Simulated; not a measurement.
## Rb2PdC2: single-point calculation

The run: single-point calculation of Rb2PdC2 (P-3m1, 5 atoms in the cell). Method and program: DFT PBE+D3(BJ), scalar-relativistic, plane waves, PAW, no spin polarisation.

The structure derives from an entry of the Crystallography Open Database. Figures and captions count atoms from 1; the log counts them from 0 in places.

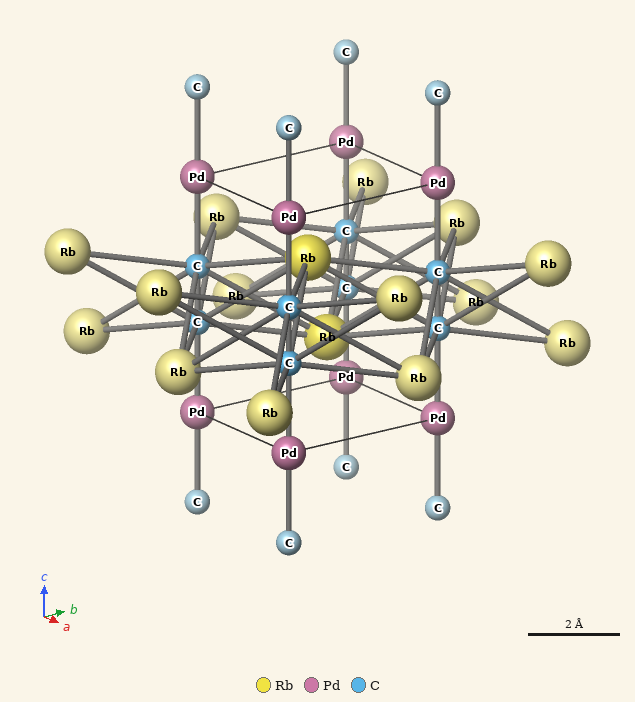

Figure 1. The input geometry (ball-and-stick view of the cell of the calculation, seen slightly off an axis; neighbours outside the cell are drawn fainter).

The input
```yaml
crystal:
  lattice:
    - [5.3581, 0.0, 0.0]
    - [-2.67905, 4.640250716, 0.0]
    - [0.0, 0.0, 5.2888]
  atoms:
    - { symbol: Rb, position: [0.3333333333, 0.6666666667, 0.2775] }
    - { symbol: Rb, position: [0.6666666667, 0.3333333333, 0.7225] }
    - { symbol: Pd, position: [0.0, 0.0, 0.0] }
    - { symbol: C, position: [0.0, 0.0, 0.3809] }
    - { symbol: C, position: [0.0, 0.0, 0.6191] }
basis:
  ecutwfc: 420
kpoints:
  mp_grid: { grid: [6, 6, 4] }
hamiltonian:
  xc: pbe
  dispersion: d3bj
scf:
  occupations: { method: gaussian, width: 0.1 }
output:
  forces: true
  stress: true
  eigenvalues: true
```

Run as:
```bash
dft run input.yaml --threads 2 --pin off --max-ram 5120MiB --backend cpu --events-out ev --progress --plain --runs-dir out
```

Log
```
Engine: dft, aarch64-unknown-linux-gnu
Pseudopotentials: kind: paw
Pseudopotential: Rb, paw, valence charge 9, recommended cutoff 420 eV (normal), Rb.paw
Pseudopotential: Pd, paw, valence charge 18, recommended cutoff 420 eV (normal), Pd.paw
Pseudopotential: C, paw, valence charge 4, recommended cutoff 420 eV (normal), C.paw
Functional definition: PBE
  parameter kappa = 0.804
  parameter beta = 0.06672455060314922
  exchange = pbe_x(kappa = kappa, mu = beta*pi^2/3)
  correlation = pbe_c(beta = beta)
Crystal: 5 atoms, lattice volume = 131.495 Å³
Basis set: ecut = 420 eV, 2567 PW (Γ), exchange–correlation on 72×72×72 points (8 copies of the dense FFT grid, shifted against one another)
Bands: 27, of which v1, the nominal top of the filled ones, is band 22 counted from 1 (21 counted from 0)
Symmetry: 12 space group operations
Space group: P-3m1 (ITA 164), of the structure as read, at distance tolerance 5.1e-5 Å
k-points: 24 of 144
Non-local potential: Rb, projectors of the file, l = 0: 3, l = 1: 2, l = 2: 2
Non-local potential: Pd, projectors of the file, l = 0: 2, l = 1: 2, l = 2: 2, l = 3: 1
Non-local potential: C, projectors of the file, l = 0: 2, l = 1: 2, l = 2: 1
PAW form: soft (Blöchl's): semilocal exchange-correlation on the pseudo side does not see the compensation charge
PAW one-centre angular grid: Rb, 110 points (default); XC on 64 Gauss nodes
PAW one-centre angular grid: Pd, 590 points (default); XC on 64 Gauss nodes
PAW one-centre angular grid: C, 110 points (default); XC on 64 Gauss nodes
Initial density: superposition of atomic densities (neutral atoms: chi_scale 0, normalization atom), corrected by the library's trained network
Initial wavefunctions: pseudopotential atomic-orbital guess
Functional: x = pbe(κ = 0.804, μ = 0.2195149727645171), c = pbe(β = 0.06672455060314922)
SCF iter   1: F=—  HF=-14010.228010 eV  |F-HF|=—  |Δ(HF+E_count)|=         —  Δρ=1.33e-3  dr2=1.32e-3  ethr=1.77e-3  ⟨swp⟩=6.3  Hψ=3013  notcnv=0
preconditioner: auto → Resta (q_TF=auto, 2.273 Å⁻¹)  ε∞=4.3  [insulator: Δε(μ)=1.598 eV  Ē_g=10.132 eV  σ=0.100 eV  W_gap=1.00  n_scr=20 (ndim 8)  ℏωp=18.3 eV  f_vac=0.123  D(μ)=0.00/eV (n_scr^D=0)  ε∞_Penn≈4.3]
SCF iter   2: F=—  HF=-14010.230950 eV  |F-HF|=—  |Δ(HF+E_count)|=   2.94e-3  Δρ=5.92e-4  dr2=2.39e-4  ethr=3.01e-6  ⟨swp⟩=3.0  Hψ=1521  notcnv=0
SCF iter   3: F=—  HF=-14010.231548 eV  |F-HF|=—  |Δ(HF+E_count)|=   5.98e-4  Δρ=2.89e-4  dr2=1.05e-4  ethr=5.43e-7  ⟨swp⟩=2.0  Hψ=1104  notcnv=0
automatic band count: iteration 3 solves 26 bands in place of 27: the levels show a gap, and the empty bands left out lie too high to hold charge; the band table lists the bands solved (type scf.n_extra_bands for more)
SCF iter   4: F=—  HF=-14010.231731 eV  |F-HF|=—  |Δ(HF+E_count)|=   1.83e-4  Δρ=9.77e-5  dr2=1.21e-5  ethr=2.39e-7  ⟨swp⟩=2.0  Hψ=945  notcnv=0
SCF iter   5: F=—  HF=-14010.231634 eV  |F-HF|=—  |Δ(HF+E_count)|=   9.73e-5  Δρ=2.43e-5  dr2=2.17e-6  ethr=2.76e-8  ⟨swp⟩=2.0  Hψ=840  notcnv=0
SCF iter   6: F=—  HF=-14010.231635 eV  |F-HF|=—  |Δ(HF+E_count)|=   1.06e-6  Δρ=1.18e-5  dr2=3.25e-7  ethr=4.94e-9  ⟨swp⟩=2.0  Hψ=814  notcnv=0
SCF iter   7: F=-14010.231635 eV  HF=-14010.231635 eV  |F-HF|=3.51e-8  |Δ(HF+E_count)|=   3.12e-7  Δρ=4.66e-6  dr2=4.45e-8  ethr=2.27e-10  ⟨swp⟩=7.0  Hψ=2966  notcnv=0
SCF 1 converged in 7 iterations: F = -14010.231635 eV  dr2 = 4.45e-8
  greatest PAW one-centre occupation: 0.999 electrons in one spin orbital (limit 2), on the Pd atom at site 2 (counted from 0), in its partial waves of l = 0
```

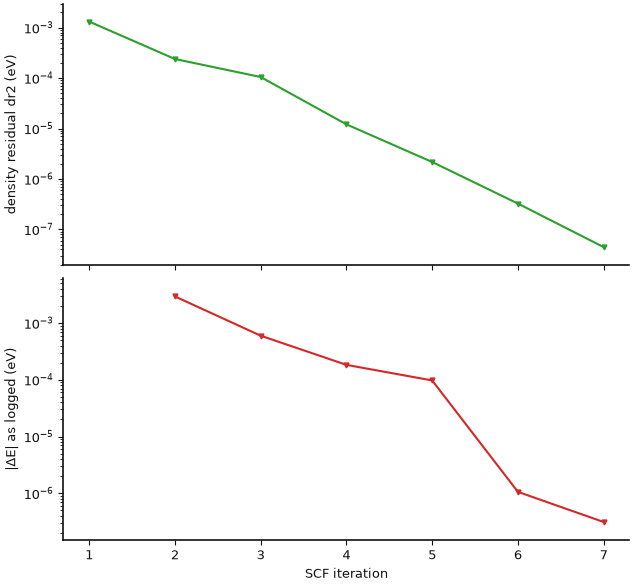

Figure 2. Convergence of the self-consistent field: density residual dr2 and size of the energy change against the SCF iteration. The residual falls at every step.

```
SCF converged after 7 iterations
Free energy (F): -14010.231635 eV
Harris-Foulkes:  -14010.231635 eV  (|F-HF|=3.51e-8)
Internal energy: -14010.231635 eV  (E = F + TS)
E sigma→0 (E₀):  -14010.231635 eV
Fermi energy:    6.264112 eV
--- Per-component energies (eV) ---
  E_band       = -522.910486
  E_kinetic    = 1076.069060
  E_local      = -4962.614360  (includes V_loc(G=0)·N_el)
  E_nonlocal   = 618.283376
  E_hartree    = 1883.073891
  E_xc         = -525.811932
  E_vxc        = -603.994305  (∫ρ·V_xc dr)
  E_paw        = -9184.344176  (= ΣΔE_a)
  E_vpaw       = -416.816123  (= ΣTr[D̂ρ^β])
  E_aug_tail   = 0.000212  (compensation charges beyond the density's cutoff)
  E_ewald      = -2913.932528
  E_disp       = -0.955178  (pairwise vdW)
  E_smearing   = -0.000000  (= −TS)
  E_closure    = -0.000000  (closes the sum)
  Σ components = -14010.231635   (vs F -14010.231635, Δ=0.00e0)
--- Forces (eV/Å), atoms counted from 1 ---
  atom   1  Rb     0.00000000     0.00000000     0.01811771
  atom   2  Rb     0.00000000    -0.00000000    -0.01811771
  atom   3  Pd     0.00000000    -0.00000000     0.00000000
  atom   4  C      0.00000000     0.00000000    -0.68579323
  atom   5  C     -0.00000000    -0.00000000     0.68579323
  max |Σ_I F_I| component: 1.85e-17 eV/Å
--- Stress (GPa, compression-positive) ---
       -0.133385      -0.000000       0.000000
        0.000000      -0.133385       0.000000
        0.000000       0.000000       0.247099
  P = ⅓ Tr σ = -0.0066 GPa (-0.066 kbar)
--- Band table (eV; the first three rows and the last of 24) ---
  k-point 0: bands = ["-77.5857", "-43.6138", "-43.1906", "-43.1906", "-21.4106", "-21.3342", "-7.6216", "-5.7324", "-5.6006", "-5.6006", "-5.3906", "-5.3644", "-5.3644", "0.5205", "0.8304", "3.1000", "3.1000", "3.6403", "3.6403", "4.1011", "4.3649", "4.3649", "9.2280", "9.2552", "10.5101", "10.5101"]
  k-point 1: bands = ["-77.5857", "-43.6138", "-43.1906", "-43.1906", "-21.4021", "-21.3421", "-7.5694", "-5.6978", "-5.5704", "-5.5704", "-5.4575", "-5.3930", "-5.3930", "-0.7794", "2.4520", "2.5114", "2.5114", "4.2275", "4.3567", "4.3567", "4.6043", "4.6043", "8.8504", "8.8504", "9.1371", "9.8545"]
  k-point 2: bands = ["-77.5857", "-43.6138", "-43.1906", "-43.1906", "-21.3904", "-21.3532", "-7.5149", "-5.5991", "-5.5875", "-5.5231", "-5.5231", "-5.4388", "-5.4388", "-1.3385", "2.2348", "2.2348", "3.4442", "4.3084", "4.3558", "4.3558", "5.4407", "5.4407", "7.8506", "7.8507", "9.2362", "9.9682"]
  k-point 23: bands = ["-77.5857", "-43.6138", "-43.1906", "-43.1906", "-21.3698", "-21.3698", "-7.6086", "-5.7966", "-5.7966", "-5.4738", "-5.3917", "-5.3302", "-5.3302", "-1.2098", "2.2616", "2.2616", "3.6375", "4.3628", "4.3628", "4.7565", "5.4095", "5.4095", "7.5723", "7.5723", "10.1757", "10.1757"]
```

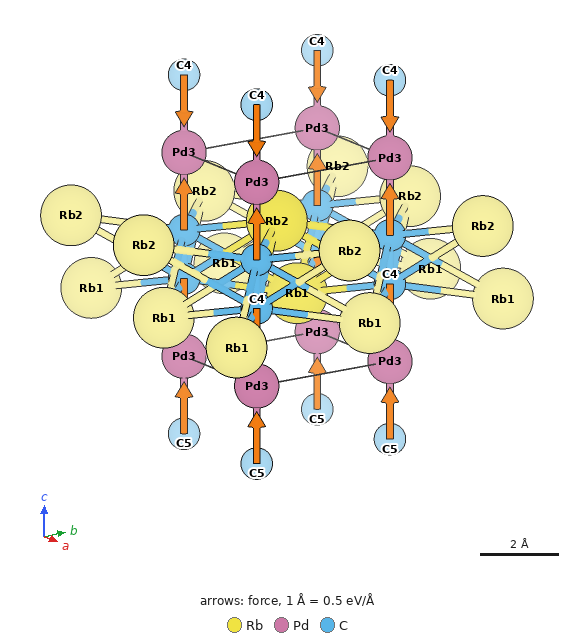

Figure 3. Forces on the atoms as orange arrows (ball-and-stick view of the cell of the calculation, seen slightly off an axis; neighbours outside the cell are drawn fainter; atoms are numbered from 1 in the order of the input); the smallest are left out. The largest act on C4, C5 (0.69 eV/Å). The geometry is not a stationary point of this energy.

Summary

```csv
quantity,value
outcome,converged
space group (tolerance 0.01 Å),P-3m1 (164)
electrons treated,44
free energy,−14010.2316 eV
Fermi energy,6.264 eV
gap on the k-point mesh,1.62 eV
pressure,−0.01 GPa
largest force (length of the vector),0.686 eV/Å
hardware,"2 threads of Arm Neoverse V1, 24 GiB of memory available, shared host"
wall time,2.3 s (CPU time 4.4 s)
peak memory,0.4 GiB
```
